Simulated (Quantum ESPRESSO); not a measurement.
# SrMn2As2: parallel and opposed starts

Does SrMn2As2 prefer parallel or opposed moments, or none?

Method: PBE; plane waves with GBRV 1.5 PBE potentials, no spin-orbit coupling, in Quantum ESPRESSO 7.5.

Experimental background.

“Antiferromagnetism in trigonal SrMn2As2 and CaMn2As2 single crystals” (2016, arxiv:1605.02052) quotes from earlier work for SrMn2As2, trigonal CaAl2Si2-type (companion study): moment (ordered moment per Mn, collinear AFM in ab plane) 3.6 μB [quoted from a companion neutron diffraction study].

### Step 1. The structure

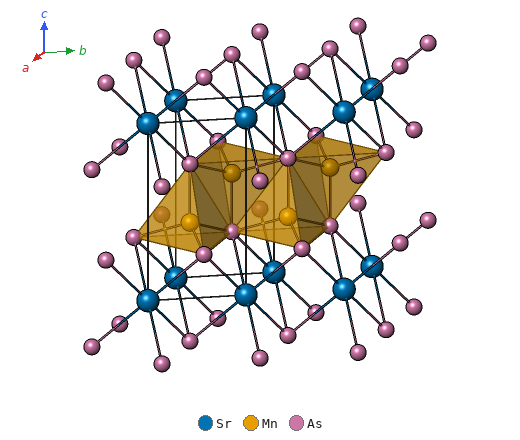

Start, viewed slightly off an axis; strontium blue, manganese orange, arsenic pink. 1×2×1 cells are drawn. Some periodic images of atoms are drawn too.

The cell comes from Materials Project 2023-11-01, a database of computed structures, and need not be the stable phase.

### Step 2. Run 1 (ferro ++)

The signs are those of the starting moments on the seeded atoms, the atoms that are given a moment.

The input, pw.in:

```
&CONTROL
  calculation = 'scf'
  prefix = 'pwscf'
  outdir = './tmp'
  pseudo_dir = './pseudo'
  disk_io = 'nowf'
/
&SYSTEM
  ibrav = 0
  celldm(1) = 8
  nat = 5
  ntyp = 3
  ecutwfc = 40
  ecutrho = 280
  nbnd = 38
  occupations = 'smearing'
  smearing = 'fd'
  degauss = 0.00734986
  nspin = 2
  starting_magnetization(1) = 0
  starting_magnetization(2) = 0.2333
  starting_magnetization(3) = 0
/
&ELECTRONS
  conv_thr = 1d-08
  electron_maxstep = 150
  mixing_beta = 0.3
/
ATOMIC_SPECIES
Sr     87.6200 sr_pbe_v1.uspp.F.UPF
Mn     54.9380 mn_pbe_v1.5.uspp.F.UPF
As     74.9216 as_pbe_v1.uspp.F.UPF
CELL_PARAMETERS alat
   0.9628886845732    0.0000000000000    0.0000000000000
  -0.4814443422984    0.8338860618582    0.0000000000000
   0.0000000000000    0.0000000000000    1.7365324055280
ATOMIC_POSITIONS crystal
Sr      0.0000000000    0.0000000000    0.0000000000
Mn      0.6666666700    0.3333333300    0.3876830000
Mn      0.3333333300    0.6666666700    0.6123170000
As      0.6666666700    0.3333333300    0.7179570000
As      0.3333333300    0.6666666700    0.2820430000
K_POINTS automatic
12 12 6 0 0 0
```

Started as:

```bash
$ OMP_NUM_THREADS=1 mpirun -n 4 pw.x -nk 4 -in pw.in > pw.out
```

Output:

```text
Program PWSCF v.7.5 starts

     Message from routine setup:
     using ibrav=0 with symmetry is DISCOURAGED, use correct ibrav instead

     K-points division:     npool     =       4
     Subspace diagonalization in iterative solution of the eigenvalue problem:

     G-vector sticks info
     --------------------
     sticks:   dense  smooth     PW     G-vecs:    dense   smooth      PW
     Sum        1147     649    199                56575    24427    3985

     Using Slab Decomposition

     bravais-lattice index     =            0
     lattice parameter (alat)  =       8.0000  a.u.
     unit-cell volume          =     713.8972 (a.u.)^3
     number of atoms/cell      =            5
     number of atomic types    =            3
     number of electrons       =        50.00
     number of Kohn-Sham states=           38
     kinetic-energy cutoff     =      40.0000  Ry
     charge density cutoff     =     280.0000  Ry
     scf convergence threshold =      1.0E-08
     mixing beta               =       0.3000
     number of iterations used =            8  plain     mixing
     Exchange-correlation= SLA  PW   PBE  PBE
                           (   1   4   3   4   0   0   0)

     celldm(1)=   8.000000  celldm(2)=   0.000000  celldm(3)=   0.000000
     celldm(4)=   0.000000  celldm(5)=   0.000000  celldm(6)=   0.000000

     crystal axes: (cart. coord. in units of alat)
               a(1) = (   0.962889   0.000000   0.000000 )
               a(2) = (  -0.481444   0.833886   0.000000 )
               a(3) = (   0.000000   0.000000   1.736532 )

     reciprocal axes: (cart. coord. in units 2 pi/alat)
               b(1) = (  1.038542  0.599602 -0.000000 )
               b(2) = (  0.000000  1.199205  0.000000 )
               b(3) = (  0.000000 -0.000000  0.575860 )

     PseudoPot. # 1 for Sr read from file:
     sr_pbe_v1.uspp.F.UPF
     Pseudo is Ultrasoft + core correction, Zval = 10.0
     Generated by new atomic code, or converted to UPF format
     Using radial grid of  883 points,  6 beta functions with:
                l(1) =   0
                l(2) =   0
                l(3) =   1
                l(4) =   1
                l(5) =   2
                l(6) =   2
     Q(r) pseudized with  6 coefficients,  rinner =    1.400   1.400   1.400
                                                       1.400   1.400

     PseudoPot. # 2 for Mn read from file:
     mn_pbe_v1.5.uspp.F.UPF
     Pseudo is Ultrasoft + core correction, Zval = 15.0
     Generated by new atomic code, or converted to UPF format
     Using radial grid of  859 points,  6 beta functions with:
                l(1) =   0
                l(2) =   0
                l(3) =   1
                l(4) =   1
                l(5) =   2
                l(6) =   2
     Q(r) pseudized with  8 coefficients,  rinner =    0.950   0.950   0.950
                                                       0.950   0.950

     PseudoPot. # 3 for As read from file:
     as_pbe_v1.uspp.F.UPF
     Pseudo is Ultrasoft + core correction, Zval =  5.0
     Generated by new atomic code, or converted to UPF format
     Using radial grid of  875 points,  6 beta functions with:
                l(1) =   0
                l(2) =   0
                l(3) =   1
                l(4) =   1
                l(5) =   2
                l(6) =   2
     Q(r) pseudized with  8 coefficients,  rinner =    1.300   1.300   1.300
                                                       1.300   1.300

     atomic species   valence    mass     pseudopotential
     Sr               10.00    87.62000     Sr( 1.00)
     Mn               15.00    54.93800     Mn( 1.00)
     As                5.00    74.92160     As( 1.00)

     Starting magnetic structure
     atomic species   magnetization
     Sr              0.000
     Mn              0.233
     As              0.000

     12 Sym. Ops., with inversion, found

   Cartesian axes

     site n.     atom                  positions (alat units)
         1        Sr     tau(   1) = (   0.0000000   0.0000000   0.0000000  )
         2        Mn     tau(   2) = (   0.4814443   0.2779620   0.6732241  )
         3        Mn     tau(   3) = (  -0.0000000   0.5559240   1.0633083  )
         4        As     tau(   4) = (   0.4814443   0.2779620   1.2467556  )
         5        As     tau(   5) = (  -0.0000000   0.5559240   0.4897768  )

     number of k points=   100  Fermi-Dirac smearing, width (Ry)=  0.0073

     Number of k-points >= 100: set verbosity='high' to print them.

     Dense  grid:    56575 G-vectors     FFT dimensions: (  45,  45,  75)

     Smooth grid:    24427 G-vectors     FFT dimensions: (  32,  32,  60)

     Check: negative core charge=   -0.000020
     Generating pointlists ...
     new r_m :   0.3056 (alat units)  2.4450 (a.u.) for type    1
     new r_m :   0.2366 (alat units)  1.8927 (a.u.) for type    2
     new r_m :   0.2366 (alat units)  1.8927 (a.u.) for type    3

     Initial potential from superposition of free atoms

     starting charge      48.9657, renormalised to      50.0000

     negative rho (up, down):  3.229E-02 3.230E-02
     Starting wfcs are   47 randomized atomic wfcs

     Self-consistent Calculation

     iteration #  1     ecut=    40.00 Ry     beta= 0.30
     Davidson diagonalization with overlap
     ethr =  1.00E-02,  avg # of iterations =  3.0

     negative rho (up, down):  3.205E-02 3.207E-02

     total energy              =    -572.96895052 Ry
     estimated scf accuracy    <       1.38835418 Ry

     total magnetization       =     6.00 Bohr mag/cell
     absolute magnetization    =     6.27 Bohr mag/cell

     iteration #  2     ecut=    40.00 Ry     beta= 0.30
     Davidson diagonalization with overlap
     ethr =  2.78E-03,  avg # of iterations =  2.2

     negative rho (up, down):  3.203E-02 3.206E-02

     total energy              =    -573.07849355 Ry
     estimated scf accuracy    <       1.10246366 Ry

     total magnetization       =     5.29 Bohr mag/cell
     absolute magnetization    =     6.01 Bohr mag/cell

     iteration #  3     ecut=    40.00 Ry     beta= 0.30
     Davidson diagonalization with overlap
     ethr =  2.20E-03,  avg # of iterations =  1.3

     negative rho (up, down):  3.209E-02 3.212E-02

     total energy              =    -573.23831903 Ry
     estimated scf accuracy    <       0.30974565 Ry

     total magnetization       =     6.31 Bohr mag/cell
     absolute magnetization    =     6.73 Bohr mag/cell

     [... further iterations left out ...]

     iteration # 12     ecut=    40.00 Ry     beta= 0.30
     Davidson diagonalization with overlap
     ethr =  6.42E-10,  avg # of iterations =  3.5

     negative rho (up, down):  3.262E-02 3.272E-02

     total energy              =    -573.27309789 Ry
     estimated scf accuracy    <       0.00000013 Ry

     total magnetization       =     5.93 Bohr mag/cell
     absolute magnetization    =     6.53 Bohr mag/cell

     iteration # 13     ecut=    40.00 Ry     beta= 0.30
     Davidson diagonalization with overlap
     ethr =  2.55E-10,  avg # of iterations =  2.0

     negative rho (up, down):  3.262E-02 3.272E-02

     total energy              =    -573.27309804 Ry
     estimated scf accuracy    <       0.00000004 Ry

     total magnetization       =     5.93 Bohr mag/cell
     absolute magnetization    =     6.53 Bohr mag/cell

     iteration # 14     ecut=    40.00 Ry     beta= 0.30
     Davidson diagonalization with overlap
     ethr =  7.47E-11,  avg # of iterations =  2.2

     negative rho (up, down):  3.262E-02 3.272E-02

     total energy              =    -573.27309810 Ry
     estimated scf accuracy    <       0.00000001 Ry

     total magnetization       =     5.93 Bohr mag/cell
     absolute magnetization    =     6.53 Bohr mag/cell

     iteration # 15     ecut=    40.00 Ry     beta= 0.30
     Davidson diagonalization with overlap
     ethr =  2.53E-11,  avg # of iterations =  2.4

     negative rho (up, down):  3.262E-02 3.272E-02

     Magnetic moment per site  (integrated on atomic sphere of radius R)
     atom   1 (R=0.306)  charge=  8.1449  magn=  0.0117
     atom   2 (R=0.237)  charge= 13.0958  magn=  2.8006
     atom   3 (R=0.237)  charge= 13.0958  magn=  2.8006
     atom   4 (R=0.237)  charge=  2.7003  magn= -0.0933
     atom   5 (R=0.237)  charge=  2.7003  magn= -0.0933

     End of self-consistent calculation

     Number of k-points >= 100: set verbosity='high' to print the bands.

     the Fermi energy is     9.6902 ev

!    total energy              =    -573.27309814 Ry
     estimated scf accuracy    <          1.2E-09 Ry
     smearing contrib. (-TS)   =      -0.01118574 Ry
     internal energy E=F+TS    =    -573.26191240 Ry

     The total energy is F=E-TS. E is the sum of the following terms:
     one-electron contribution =    -358.79627854 Ry
     hartree contribution      =     196.57977655 Ry
     xc contribution           =    -134.80224053 Ry
     ewald contribution        =    -276.24316987 Ry

     total magnetization       =     5.93 Bohr mag/cell
     absolute magnetization    =     6.53 Bohr mag/cell

     convergence has been achieved in  15 iterations

=------------------------------------------------------------------------------=
   JOB DONE.
=------------------------------------------------------------------------------=
```

Elapsed: 3.7 min, on 4 MPI ranks of Intel Xeon at 2.70GHz, shared host; peak memory 0.91 GiB.

Spin moment in the atom's sphere by atom:

```csv
atom,spin moment in the atom's sphere (μB)
Sr1,0.01
Mn2,2.80
Mn3,2.80
As4,-0.09
As5,-0.09
```

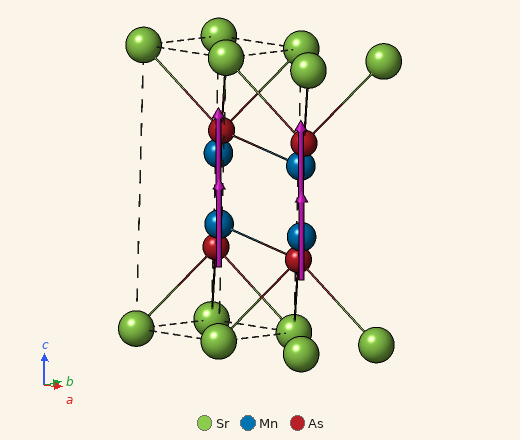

Spin moment in the atom's sphere as arrows, the longest 2.80 μB. Up and down stand for the sign. Arrows give size and sign along the axis of quantisation, drawn up and down the page. Bonds to atoms that aren't drawn are left out. 2×1×1 cells are drawn. Some periodic images of atoms are drawn too.

Read from the output:

```
smearing term TS       : 0.1522 eV
magnetization          : 5.927 μB
absolute magnetization : 6.53 μB
final state            : ferromagnetic
```

### Step 3. Run 2, typed as antiferro +−

Edit pw.in of step 2 so:

```diff
@@ -11,6 +11,6 @@
   nat = 5
-  ntyp = 3
+  ntyp = 4
   ecutwfc = 40
   ecutrho = 280
-  nbnd = 38
+  nbnd = 34
   occupations = 'smearing'
@@ -21,3 +21,4 @@
   starting_magnetization(2) = 0.2333
-  starting_magnetization(3) = 0
+  starting_magnetization(3) = -0.2333
+  starting_magnetization(4) = 0
 /
@@ -30,3 +31,4 @@
 Sr     87.6200 sr_pbe_v1.uspp.F.UPF
-Mn     54.9380 mn_pbe_v1.5.uspp.F.UPF
+Mn1    54.9380 mn_pbe_v1.5.uspp.F.UPF
+Mn2    54.9380 mn_pbe_v1.5.uspp.F.UPF
 As     74.9216 as_pbe_v1.uspp.F.UPF
@@ -38,4 +40,4 @@
 Sr      0.0000000000    0.0000000000    0.0000000000
-Mn      0.6666666700    0.3333333300    0.3876830000
-Mn      0.3333333300    0.6666666700    0.6123170000
+Mn1     0.6666666700    0.3333333300    0.3876830000
+Mn2     0.3333333300    0.6666666700    0.6123170000
 As      0.6666666700    0.3333333300    0.7179570000
```

Output:

```text
[banner, memory and clock lines left out]
Program PWSCF v.7.5 starts

     Message from routine setup:
     using ibrav=0 with symmetry is DISCOURAGED, use correct ibrav instead

     bravais-lattice index     =            0
     lattice parameter (alat)  =       8.0000  a.u.
     unit-cell volume          =     713.8972 (a.u.)^3
     number of atoms/cell      =            5
     number of atomic types    =            4
     number of electrons       =        50.00
     number of Kohn-Sham states=           34
     kinetic-energy cutoff     =      40.0000  Ry
     charge density cutoff     =     280.0000  Ry
     scf convergence threshold =      1.0E-08
     mixing beta               =       0.3000
     number of iterations used =            8  plain     mixing
     Exchange-correlation= SLA  PW   PBE  PBE
                           (   1   4   3   4   0   0   0)

     celldm(1)=   8.000000  celldm(2)=   0.000000  celldm(3)=   0.000000
     celldm(4)=   0.000000  celldm(5)=   0.000000  celldm(6)=   0.000000

     crystal axes: (cart. coord. in units of alat)
               a(1) = (   0.962889   0.000000   0.000000 )
               a(2) = (  -0.481444   0.833886   0.000000 )
               a(3) = (   0.000000   0.000000   1.736532 )

     reciprocal axes: (cart. coord. in units 2 pi/alat)
               b(1) = (  1.038542  0.599602 -0.000000 )
               b(2) = (  0.000000  1.199205  0.000000 )
               b(3) = (  0.000000 -0.000000  0.575860 )

     PseudoPot. # 1 for Sr read from file:
     sr_pbe_v1.uspp.F.UPF
     Pseudo is Ultrasoft + core correction, Zval = 10.0

     PseudoPot. # 2 for Mn read from file:
     mn_pbe_v1.5.uspp.F.UPF
     Pseudo is Ultrasoft + core correction, Zval = 15.0

     PseudoPot. # 3 for Mn read from file:
     mn_pbe_v1.5.uspp.F.UPF
     Pseudo is Ultrasoft + core correction, Zval = 15.0

     PseudoPot. # 4 for As read from file:
     as_pbe_v1.uspp.F.UPF
     Pseudo is Ultrasoft + core correction, Zval =  5.0

     atomic species   valence    mass     pseudopotential
     Sr               10.00    87.62000     Sr( 1.00)
     Mn1              15.00    54.93800     Mn( 1.00)
     Mn2              15.00    54.93800     Mn( 1.00)
     As                5.00    74.92160     As( 1.00)

     Starting magnetic structure
     atomic species   magnetization
     Sr              0.000
     Mn1             0.233
     Mn2            -0.233
     As              0.000

      6 Sym. Ops. (no inversion) found

   Cartesian axes

     site n.     atom                  positions (alat units)
         1        Sr     tau(   1) = (   0.0000000   0.0000000   0.0000000  )
         2        Mn1    tau(   2) = (   0.4814443   0.2779620   0.6732241  )
         3        Mn2    tau(   3) = (  -0.0000000   0.5559240   1.0633083  )
         4        As     tau(   4) = (   0.4814443   0.2779620   1.2467556  )
         5        As     tau(   5) = (  -0.0000000   0.5559240   0.4897768  )

     number of k points=   100  Fermi-Dirac smearing, width (Ry)=  0.0073

     Number of k-points >= 100: set verbosity='high' to print them.

     Dense  grid:    56575 G-vectors     FFT dimensions: (  45,  45,  75)

     Smooth grid:    24427 G-vectors     FFT dimensions: (  32,  32,  60)

     Check: negative core charge=   -0.000020
     Generating pointlists ...
     new r_m :   0.3056 (alat units)  2.4450 (a.u.) for type    1
     new r_m :   0.2366 (alat units)  1.8927 (a.u.) for type    2
     new r_m :   0.2366 (alat units)  1.8927 (a.u.) for type    3
     new r_m :   0.2366 (alat units)  1.8927 (a.u.) for type    4

     Initial potential from superposition of free atoms

     starting charge      48.9657, renormalised to      50.0000

     negative rho (up, down):  3.229E-02 3.229E-02
     Starting wfcs are   47 randomized atomic wfcs

     Self-consistent Calculation

     iteration #  1     ecut=    40.00 Ry     beta= 0.30
     Davidson diagonalization with overlap
     ethr =  1.00E-02,  avg # of iterations =  2.0

     negative rho (up, down):  3.208E-02 3.208E-02

     total energy              =    -573.03802031 Ry
     estimated scf accuracy    <       1.32715132 Ry

     total magnetization       =     0.00 Bohr mag/cell
     absolute magnetization    =     7.04 Bohr mag/cell

     iteration #  2     ecut=    40.00 Ry     beta= 0.30
     Davidson diagonalization with overlap
     ethr =  2.65E-03,  avg # of iterations =  2.0

     negative rho (up, down):  3.207E-02 3.207E-02

     total energy              =    -573.16484192 Ry
     estimated scf accuracy    <       0.72490170 Ry

     total magnetization       =     0.00 Bohr mag/cell
     absolute magnetization    =     6.68 Bohr mag/cell

     [... further iterations left out ...]

     iteration # 14     ecut=    40.00 Ry     beta= 0.30
     Davidson diagonalization with overlap
     ethr =  1.23E-09,  avg # of iterations =  2.2

     negative rho (up, down):  3.279E-02 3.279E-02

     total energy              =    -573.31185764 Ry
     estimated scf accuracy    <       0.00000006 Ry

     total magnetization       =     0.00 Bohr mag/cell
     absolute magnetization    =     7.69 Bohr mag/cell

     iteration # 15     ecut=    40.00 Ry     beta= 0.30
     Davidson diagonalization with overlap
     ethr =  1.12E-10,  avg # of iterations =  2.0

     negative rho (up, down):  3.279E-02 3.279E-02

     Magnetic moment per site  (integrated on atomic sphere of radius R)
     atom   1 (R=0.306)  charge=  8.1398  magn=  0.0000
     atom   2 (R=0.237)  charge= 13.0748  magn=  3.3252
     atom   3 (R=0.237)  charge= 13.0748  magn= -3.3252
     atom   4 (R=0.237)  charge=  2.7289  magn=  0.0188
     atom   5 (R=0.237)  charge=  2.7289  magn= -0.0188

     End of self-consistent calculation

     Number of k-points >= 100: set verbosity='high' to print the bands.

     the Fermi energy is     9.8976 ev

!    total energy              =    -573.31185765 Ry
     estimated scf accuracy    <          4.7E-09 Ry
     smearing contrib. (-TS)   =      -0.00544802 Ry
     internal energy E=F+TS    =    -573.30640963 Ry

     The total energy is F=E-TS. E is the sum of the following terms:
     one-electron contribution =    -358.44514932 Ry
     hartree contribution      =     196.35030136 Ry
     xc contribution           =    -134.96839180 Ry
     ewald contribution        =    -276.24316987 Ry

     total magnetization       =     0.00 Bohr mag/cell
     absolute magnetization    =     7.69 Bohr mag/cell

     convergence has been achieved in  15 iterations
```

Elapsed: 3.9 min, on 4 MPI ranks; peak memory 0.88 GiB.

Spin moment in the atom's sphere by atom:

```csv
atom,spin moment in the atom's sphere (μB)
Sr1,0.00
Mn2,3.33
Mn3,-3.33
As4,0.02
As5,-0.02
```

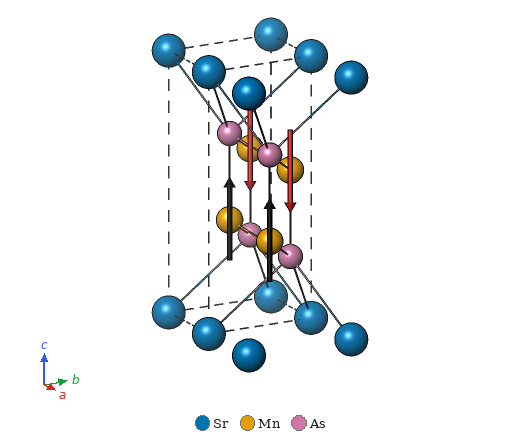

Spin moment in the atom's sphere as arrows, the longest 3.33 μB. Up and down stand for the sign. Arrows give size and sign along the axis of quantisation, drawn up and down the page. The two directions have two colours. Bonds to atoms that aren't drawn are left out. 2×1×1 cells are drawn. Some periodic images of atoms are drawn too.

Numbers from this step:

- smearing term TS: 0.07412 eV
- magnetization: 0 μB
- absolute magnetization: 7.687 μB
- final state: antiferromagnetic

[end of part 1 of 2]

[Logs and program files are shortened in this print: banners, set-up blocks, solver, clock and traceback lines can be left out without a mark of their own.]

[Logs are printed without paths, hosts, clocks, repeated set-up lines and the standing remarks that a program may print on its own settings, such as how far it seeks lower states.]

[Hosts, paths, dates, database ids (printed as entryN), source tags and the programs' standing remarks are cut or masked in the printed files.]

[Where a cell is said to come from a database of computed structures, the database is the Materials Project.]
